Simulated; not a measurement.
# Hf: vibrational heat capacity

Hafnium (Hf) in the hexagonal space group P6₃/mmc, a = 3.205 Å and c = 5.074 Å. The phonons behind the curve were computed with PBE by linear response on a 3 × 3 × 2 mesh of wavevectors (a plane-wave cutoff of 680 eV and 12 × 12 × 6 k-points).

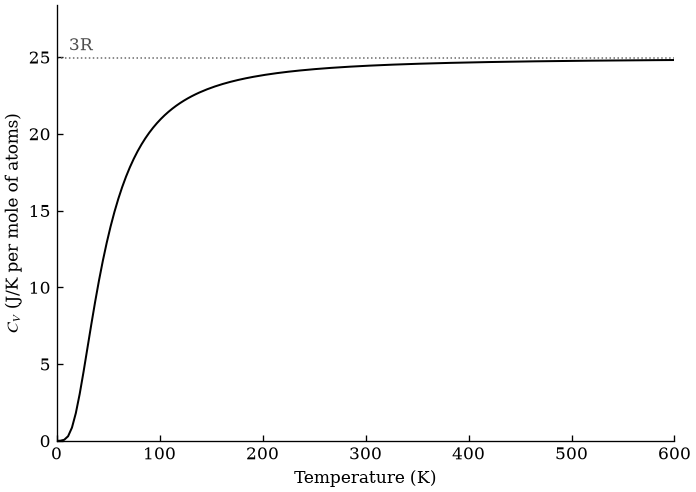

At 300 K the heat capacity is 24.4 J/K per mole of atoms, 98 % of the classical 3R = 24.9. Half of 3R is reached at 47 K and 90 % at 131 K. The highest phonon frequency is 150 cm⁻¹, which corresponds to 216 K: far below that temperature the stiffest modes are hardly excited. All of this is harmonic, at constant volume.

Cost of the run (DFPT phonons and electron-phonon coupling, PBE, Hf, 2 atoms, k-mesh 12×12×6, cutoff 680.3 eV, q-mesh 3×3×2): 4.5 min of wall time on 4 threads of Intel Xeon 6975P-C (Granite Rapids), shared host.
